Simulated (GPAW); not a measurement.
# KAgF3 (Cmmm): the Ag L₃ absorption edge, part 3 of 3

Aim: the dependence of the Ag L₃ near-edge features of KAgF3 (Cmmm) on volume.

GPAW 26.7.0; X-ray absorption from dipole matrix elements to empty bands, plane-wave PAW PBE.

So far. Step 4 (Spectrum with XCH, Ag atom 1): The energy difference (zero at 3395 eV) isn't read as a photon energy: for so heavy an absorber the terms left out (core spin–orbit splitting, the hole's spin, the functional's error) amount to tens of eV or more. Step 6 (Spectrum with XCH, Ag atom 1): Against the first run the r.m.s. difference is 5 %. The highest intensity below 24 eV stays at 17.6 eV.

**8. Spectrum with XCH, Ag atom 1**

Shorter bonds are expected to push antibonding states and scattering resonances up, and longer ones down; the cell is scaled to test that.

Changed against the first core-hole run: volume scale from 1 to 1.03.

Input file xas.py:

```python
import numpy as np
from ase import Atoms
from ase.parallel import parprint, paropen
from gpaw import GPAW, PW, FermiDirac, Mixer, MixerDif, setup_paths
from gpaw.test import gen
setup_paths.insert(0, '.')
gen('Ag', name='fch2p', xcname='PBE', corehole=(2, 1, 1), write_xml=True)
from gpaw.mpi import world
world.barrier()

atoms = Atoms('Ag2K2F6',
    cell=[[3.12362575, -3.16604162, 4.19109178],
     [3.12362575, 3.16604162, 4.19109178],
     [-3.12362575, -3.16604162, 4.19109178]],
    scaled_positions=[[0.5, 0, 0.5],
     [0.5, 0.5, 0],
     [0, 0.25, 0.25],
     [0, 0.75, 0.75],
     [0.5, 0.25, 0.75],
     [0.5, 0.75, 0.25],
     [0, 0.25, 0.75],
     [0, 0.75, 0.25],
     [0.5, 0.75, 0.75],
     [0.5, 0.25, 0.25]],
    pbc=True)
atoms.calc = calc = GPAW(legacy_gpaw=True, mode=PW(500), xc='PBE', setups={0: 'fch2p'},
    kpts={'size': (4, 4, 4), 'gamma': True}, occupations=FermiDirac(0.1),
    charge=-1, mixer=Mixer(0.1, 5, 50), maxiter=150,
    convergence={'density': 0.0001}, txt='scf.txt')
energy = atoms.get_potential_energy() + calc.get_reference_energy()
ef = calc.get_fermi_level()
out = dict(energy=energy, fermi=ef, forces=atoms.get_forces().tolist())
parprint(f'all-electron energy {energy:.4f} eV, Fermi level {ef:.4f} eV')
ev = np.array([[calc.get_eigenvalues(k, s) for k in range(len(calc.get_ibz_k_points()))] for s in range(calc.get_number_of_spins())])
out['homo'], out['lumo'], out['counts'] = ev[ev < ef].max(), ev[ev > ef].min(), sorted(set((ev < ef).sum((0, 2)).tolist()))
out['filled'] = (ev[:, 0] < ef).sum(1).tolist()

from ase.units import Ha
from gpaw.xas import dipole_matrix_elements
nb = int(calc.get_number_of_electrons() / 2) + 102
top, nb = nb, nb + 8 + nb // 12
nscf = calc.fixed_density(kpts={'size': (4, 4, 4), 'gamma': True}, nbands=nb,
    convergence={'bands': top, 'eigenstates': 1e-5}, maxiter=60, txt='nscf.txt')
cell = atoms.cell.array
ops = [cell.T @ U.T @ np.linalg.inv(cell.T) for U in nscf.wfs.kd.symmetry.op_scc]
E = np.arange(-6, 34, 0.1)
fwhm = np.interp(E, [4, 25], [2.4, 3.5])
Y, X, zero, highest = 0, 0, 1e9, 1e9
for spin in range(nscf.get_number_of_spins()):
    wfs = nscf.wfs
    A = dipole_matrix_elements(wfs.setups[0])
    eps = np.zeros((wfs.kd.nibzkpts, nb))
    d = np.zeros((3, A.shape[1], wfs.kd.nibzkpts, nb), complex)
    for kpt in wfs.kpt_u:
        if kpt.s == spin and 0 in kpt.P_ani:
            eps[kpt.k] = kpt.eps_n * Ha
            d[:, :, kpt.k] = (kpt.weight * wfs.nspins / 2) ** 0.5 * np.inner(A, kpt.P_ani[0])
    world.sum(eps)
    world.sum(d)
    T = np.einsum('amkn,bmkn->abkn', d, d.conj()).real
    T = sum(np.einsum('ai,ijkn,bj->abkn', R, T, R) for R in ops) / len(ops)
    empty = eps > ef
    zero, highest = min(zero, eps[empty].min()), min(highest, eps[:, top - 1].min())
    lines = [(eps, T, empty)] if spin == 0 else lines + [(eps, T, empty)]
for eps, T, empty in lines:
    f = np.einsum('aakn->akn', T).reshape(3, -1)
    x = eps.ravel() - zero
    w = np.interp(x, E, fwhm) / 2.35482
    g = np.exp(-0.5 * ((E[:, None] - x) / w) ** 2) / (w * (2 * np.pi) ** 0.5)
    Y = Y + (f * empty.ravel()) @ g.T
    X = X + (f * ~empty.ravel()) @ g.T
out.update(E=E.round(2).tolist(), xas=Y.tolist(), xes=X.tolist(), zero=zero, valid=highest - zero, nk=len(eps), nb=nb)
for i in range(0, len(E), 10):
    parprint(f'{E[i]:7.2f}', *(f'{v:10.3e}' for v in Y[:, i]))
import json
with paropen('out.json', 'w') as f:
    json.dump(out, f)
```

On the command line:

```
$ OMP_NUM_THREADS=1 mpirun -n 2 gpaw python xas.py
```

Numbers of over 12 decimals in the logs are rounded to 6 here.

Output:

```text
Input parameters:
  charge: -1
  convergence: {density: 0.0001}
  kpts: {gamma: True,
         size: (4, 4, 4)}
  maxiter: 150
  mixer: {backend: pulay,
          beta: 0.1,
          method: separate,
          nmaxold: 5,
          weight: 50}
  mode: {ecut: 500.0,
         name: pw}
  occupations: {fixmagmom: False,
                name: fermi-dirac,
                width: 0.1}
  setups: {0: fch2p}
  xc: PBE

[...]
*d    :     0.236048
--------------------------------

Diagonalizing with gridspacing h=0.050

state   all-electron     PAW
-------------------------------
5s:      -0.469851    -0.470095
4p:      -2.739812    -2.740288
4d:      -0.763952    -0.764808
*f:                   -0.022195
-------------------------------
all-electron energy -334886.1737 eV, Fermi level 2.0797 eV
[...]
32.00  5.197e-06  5.065e-06  5.779e-06
  33.00  4.127e-06  4.035e-06  4.636e-06
[key lines of the parts left out:]
Converged after 14 iterations.
Dipole moment: (-0.000000, -0.000000, -0.000000) |e|*Ang
Free energy:    -46.419586
Fermi level: 2.07973
```

It took 3.3 min on 2 MPI ranks of Arm Neoverse V1, shared host; peak memory 0.49 GiB; 6.5 min of CPU time.

```csv
E (eV),first run,this run
-2.0,0.10,0.09
-1.0,0.45,0.43
0.0,0.79,0.76
1.0,0.55,0.52
2.0,0.17,0.17
3.0,0.11,0.12
4.0,0.22,0.24
5.0,0.33,0.34
6.0,0.37,0.37
7.0,0.40,0.39
8.0,0.57,0.55
9.0,0.76,0.74
10.0,0.76,0.76
11.0,0.71,0.71
12.0,0.82,0.82
13.0,0.96,0.94
14.0,1.04,1.03
15.0,1.32,1.34
16.0,2.00,2.05
17.0,2.68,2.73
18.0,2.74,2.74
19.0,2.24,2.22
20.0,1.73,1.72
21.0,1.46,1.48
22.0,1.40,1.45
23.0,1.52,1.62
24.0,1.80,1.94
25.0,2.15,2.29
26.0,2.45,2.59
27.0,2.71,2.88
28.0,3.02,3.24
29.0,3.39,3.60
30.0,3.70,3.84
31.0,3.81,3.82
32.0,3.60,3.41
```

Against the first run the r.m.s. difference is 5 %. The highest intensity below 24 eV goes from 17.6 eV (2.81) to 17.4 eV (2.83).

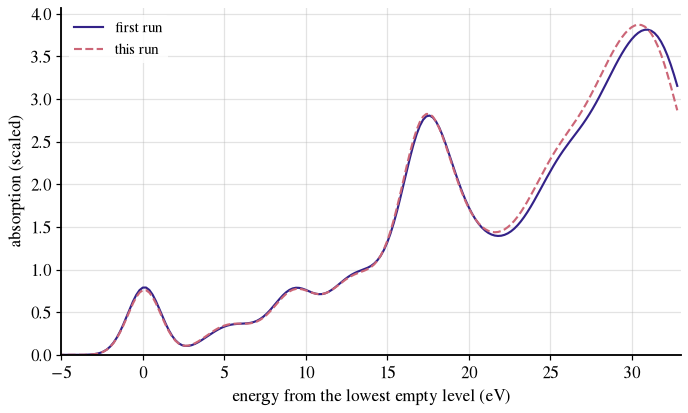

The effect of the change (volume scale from 1 to 1.03).

The photon energy of the zero moves by -0.06 eV.

**9. Supercell without a hole, the energy reference**

The cell changes for the next run, so it gets a reference energy of its own.

The cell differs from the one that the last finished run ended in (a 6.111 → 6.228 Å, b 6.111 → 6.228 Å, c 6.111 → 6.228 Å).

Input file scf.py:

```python
import numpy as np
from ase import Atoms
from ase.parallel import parprint, paropen
from gpaw import GPAW, PW, FermiDirac, Mixer, MixerDif, setup_paths
from gpaw.test import gen
setup_paths.insert(0, '.')
gen('Ag', name='nch2p', xcname='PBE', corehole=(2, 1, 0), write_xml=True)
from gpaw.mpi import world
world.barrier()

atoms = Atoms('Ag2K2F6',
    cell=[[3.18313765, -3.22636163, 4.27094124],
     [3.18313765, 3.22636163, 4.27094124],
     [-3.18313765, -3.22636163, 4.27094124]],
    scaled_positions=[[0.5, 0, 0.5],
     [0.5, 0.5, 0],
     [0, 0.25, 0.25],
     [0, 0.75, 0.75],
     [0.5, 0.25, 0.75],
     [0.5, 0.75, 0.25],
     [0, 0.25, 0.75],
     [0, 0.75, 0.25],
     [0.5, 0.75, 0.75],
     [0.5, 0.25, 0.25]],
    pbc=True)
atoms.calc = calc = GPAW(legacy_gpaw=True, mode=PW(500), xc='PBE', setups={0: 'nch2p'},
    kpts={'size': (4, 4, 4), 'gamma': True}, occupations=FermiDirac(0.1),
    charge=0, mixer=Mixer(0.1, 5, 50), maxiter=150,
    convergence={'density': 0.0001}, txt='scf.txt')
energy = atoms.get_potential_energy() + calc.get_reference_energy()
ef = calc.get_fermi_level()
out = dict(energy=energy, fermi=ef, forces=atoms.get_forces().tolist())
parprint(f'all-electron energy {energy:.4f} eV, Fermi level {ef:.4f} eV')
ev = np.array([[calc.get_eigenvalues(k, s) for k in range(len(calc.get_ibz_k_points()))] for s in range(calc.get_number_of_spins())])
out['homo'], out['lumo'], out['counts'] = ev[ev < ef].max(), ev[ev > ef].min(), sorted(set((ev < ef).sum((0, 2)).tolist()))
out['filled'] = (ev[:, 0] < ef).sum(1).tolist()
import json
with paropen('out.json', 'w') as f:
    json.dump(out, f)
```

On the command line:

```
$ OMP_NUM_THREADS=1 mpirun -n 2 gpaw python scf.py
```

Output:

```text
Input parameters:
  convergence: {density: 0.0001}
  kpts: {gamma: True,
         size: (4, 4, 4)}
  maxiter: 150
  mixer: {backend: pulay,
          beta: 0.1,
          method: separate,
          nmaxold: 5,
          weight: 50}
  mode: {ecut: 500.0,
         name: pw}
  occupations: {fixmagmom: False,
                name: fermi-dirac,
                width: 0.1}
  setups: {0: nch2p}
  xc: PBE

Initialize ...

[...]
*s    :     0.838281
4p(6) :    -2.152673     0.097467
5p(0) :    -0.027117     1.000444
4d(10):    -0.273619     0.444645
*d    :     0.726381
--------------------------------

Diagonalizing with gridspacing h=0.050

state   all-electron     PAW
-------------------------------
5s:      -0.161719    -0.161848
4p:      -2.152673    -2.153187
4d:      -0.273619    -0.274436
*f:                    0.069174
-------------------------------
all-electron energy -338281.2567 eV, Fermi level 1.3205 eV
[key lines of the parts left out:]
Converged after 17 iterations.
Dipole moment: (0.000000, -0.000000, 0.000000) |e|*Ang
Free energy:    -36.654056
Fermi level: 1.32049
```

The job ended after 98 s (2 MPI ranks; peak memory 0.32 GiB; 3.3 min of CPU time).

Reference energy: -338281.257 eV with the cores included.

**10. Spectrum with XCH, Ag atom 1**

Shorter bonds are expected to push antibonding states and scattering resonances up, and longer ones down; the cell is scaled to test that.

Changed against the first core-hole run: volume scale from 1 to 1.09.

xas.py, as its differences from that of step 8:

```diff
@@ -11,5 +11,5 @@
 atoms = Atoms('Ag2K2F6',
-    cell=[[3.12362575, -3.16604162, 4.19109178],
-     [3.12362575, 3.16604162, 4.19109178],
-     [-3.12362575, -3.16604162, 4.19109178]],
+    cell=[[3.18313765, -3.22636163, 4.27094124],
+     [3.18313765, 3.22636163, 4.27094124],
+     [-3.18313765, -3.22636163, 4.27094124]],
     scaled_positions=[[0.5, 0, 0.5],
@@ -39,3 +39,3 @@
 from gpaw.xas import dipole_matrix_elements
-nb = int(calc.get_number_of_electrons() / 2) + 102
+nb = int(calc.get_number_of_electrons() / 2) + 107
 top, nb = nb, nb + 8 + nb // 12
```

On the command line:

```
$ OMP_NUM_THREADS=1 mpirun -n 2 gpaw python xas.py
```

Output:

```text
Input parameters:
  charge: -1
  convergence: {density: 0.0001}
  kpts: {gamma: True,
         size: (4, 4, 4)}
  maxiter: 150
  mixer: {backend: pulay,
          beta: 0.1,
          method: separate,
          nmaxold: 5,
          weight: 50}
  mode: {ecut: 500.0,
         name: pw}
  occupations: {fixmagmom: False,
                name: fermi-dirac,
                width: 0.1}
  setups: {0: fch2p}
  xc: PBE

[...]
*d    :     0.236048
--------------------------------

Diagonalizing with gridspacing h=0.050

state   all-electron     PAW
-------------------------------
5s:      -0.469851    -0.470095
4p:      -2.739812    -2.740288
4d:      -0.763952    -0.764808
*f:                   -0.022195
-------------------------------
all-electron energy -334886.2684 eV, Fermi level 1.3940 eV
[...]
32.00  4.247e-06  4.155e-06  4.828e-06
  33.00  3.278e-06  3.254e-06  3.742e-06
[key lines of the parts left out:]
Converged after 14 iterations.
Dipole moment: (0.000000, -0.000000, 0.000000) |e|*Ang
Free energy:    -46.517721
Fermi level: 1.39399
```

It took 4.6 min on 2 MPI ranks; peak memory 0.52 GiB.

```csv
E (eV),first run,this run
-2.0,0.10,0.09
-1.0,0.45,0.40
0.0,0.79,0.70
1.0,0.55,0.48
2.0,0.17,0.16
3.0,0.11,0.13
4.0,0.22,0.27
5.0,0.33,0.37
6.0,0.37,0.37
7.0,0.40,0.37
8.0,0.57,0.52
9.0,0.76,0.70
10.0,0.76,0.74
11.0,0.71,0.71
12.0,0.82,0.81
13.0,0.96,0.91
14.0,1.04,1.01
15.0,1.32,1.39
16.0,2.00,2.18
17.0,2.68,2.82
18.0,2.74,2.72
19.0,2.24,2.16
20.0,1.73,1.70
21.0,1.46,1.52
22.0,1.40,1.59
23.0,1.52,1.85
24.0,1.80,2.22
25.0,2.15,2.58
26.0,2.45,2.89
27.0,2.71,3.25
28.0,3.02,3.64
29.0,3.39,3.91
30.0,3.70,3.92
31.0,3.81,3.55
32.0,3.60,2.87
```

The scaled spectrum changes by 14 % r.m.s. The highest intensity below 24 eV goes from 17.6 eV (2.81) to 17.4 eV (2.87).

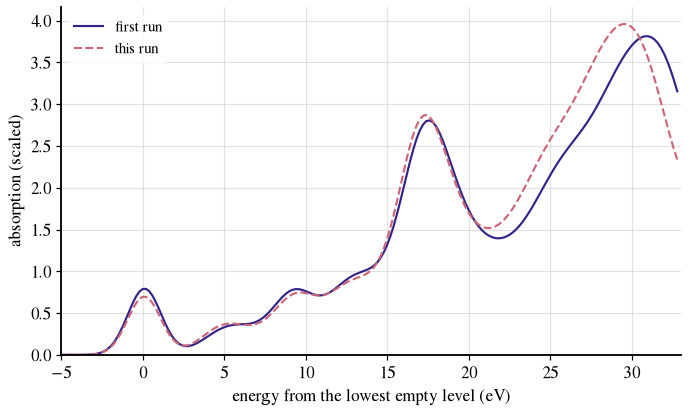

The effect of the change (volume scale from 1 to 1.09).

The photon energy of the zero moves by -0.17 eV.

**11. The volumes side by side**

```csv
volume,nearest distance (Å),shift of the zero (eV),maximum 1 (eV above own zero),maximum 2 (eV above own zero)
0.97,2.054,+0.07,0.2,17.6
1,2.075,+0.00,0.2,17.6
1.03,2.096,-0.06,0.2,17.4
1.09,2.135,-0.17,0.0,17.4
```

The curves, each shifted by its zero's change so that they share one photon-energy axis, counted from the zero at V × 1:

```csv
E (eV),V × 0.97,V × 1,V × 1.03,V × 1.09
-2.0,0.09,0.10,0.11,0.12
-1.0,0.43,0.45,0.46,0.47
0.0,0.81,0.79,0.76,0.69
1.0,0.60,0.55,0.50,0.41
2.0,0.20,0.17,0.16,0.13
3.0,0.11,0.11,0.12,0.15
4.0,0.20,0.22,0.24,0.29
5.0,0.31,0.33,0.35,0.37
6.0,0.36,0.37,0.37,0.36
7.0,0.40,0.40,0.40,0.39
8.0,0.57,0.57,0.56,0.55
9.0,0.77,0.76,0.75,0.72
10.0,0.77,0.76,0.75,0.73
11.0,0.71,0.71,0.72,0.72
12.0,0.82,0.82,0.83,0.83
13.0,0.97,0.96,0.95,0.92
14.0,1.05,1.04,1.04,1.05
15.0,1.28,1.32,1.37,1.51
16.0,1.89,2.00,2.11,2.33
17.0,2.60,2.68,2.75,2.86
18.0,2.75,2.74,2.71,2.63
19.0,2.30,2.24,2.18,2.06
20.0,1.77,1.73,1.70,1.65
21.0,1.46,1.46,1.47,1.52
22.0,1.35,1.40,1.46,1.62
23.0,1.42,1.52,1.64,1.91
24.0,1.65,1.80,1.96,2.28
25.0,1.98,2.15,2.31,2.63
26.0,2.29,2.45,2.61,2.95
27.0,2.53,2.71,2.90,3.32
28.0,2.79,3.02,3.26,3.70
29.0,3.14,3.39,3.62,3.94
30.0,3.49,3.70,3.85,3.89
31.0,3.71,3.81,3.80,3.45
32.0,3.70,3.60,3.37,2.75
```

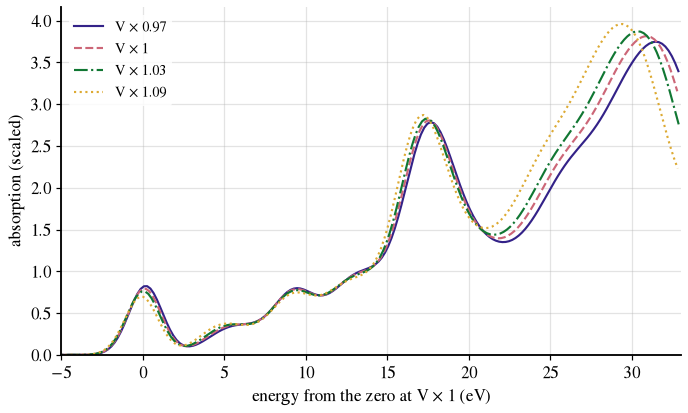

The edge at each volume, on one photon-energy scale.

**12. Results**

```yaml
absorber_and_edge: Ag L₃, atom 1 of the ground-state input (counted from 1)
surroundings: 2 F at 2.08 Å and 4 F at 2.20 Å (distorted octahedral, site symmetry mmm)
highest_intensity_below_24_ev: 17.6 eV above the zero, height 2.81
```

From V × 0.97 to V × 1.09 the nearest distance grows by 0.081 Å and the zero moves by -0.24 eV. Above their own zero, the maxima move from 0.2 to 0.0 eV and from 17.6 to 17.4 eV. The Ag L₃ edge of atom 1, with 2 F at 2.08 Å and 4 F at 2.20 Å (distorted octahedral, site symmetry mmm), has its highest intensity of the first 24 eV at 17.6 eV above the zero, 2.8 times the mean level of the first 20 eV (Gaussian full width 2.4 eV up to 4 eV, rising linearly to 3.5 eV at 25 eV). At the Ag L₃ edge of atom 1 polarisation matters most near 0.2 eV, where the curves differ by 0.7 on this scale. Only the L₃ part is meant: spin–orbit coupling of the core level isn't computed and the L₂ copy isn't added. The script folds with a Gaussian, whereas the core hole's own line is a Lorentzian, so the onset is too steep and the first peak too high. The primitive cell holds an odd number of electrons, so a spin-paired run has to come out metallic; that is right for a metal, but some such compounds are magnetic or distorted insulators. The holes are only 6.1 Å apart, so the shape is probably not converged with cell size; no larger cell was run here. The mesh is coarse (0.36 Å⁻¹ between points), so small maxima may be mesh ripples. Lifetime broadening is put in by hand, and intensities beyond about 20 eV depend on it and on the partial waves. The structure is a published determination, not relaxed.

[Banner, clock and machine lines of the logs are left out without a mark of their own.]

[Logs are printed without paths, hosts, clocks, repeated set-up lines and the standing remarks that a program may print on its own settings, such as how far it seeks lower states.]

[Hosts, paths, dates, database ids (printed as entryN), source tags and the programs' standing remarks are cut or masked in the printed files.]

[Lists of maxima count a maximum above −3 eV only where it reaches 4 % of the highest in the window and stands out from its surroundings by 2 % of it (1.5 % where it reaches 55 %); shoulders and weaker maxima are passed over, and of the rest the first, up to two pre-edge ones and the few strongest are named.]
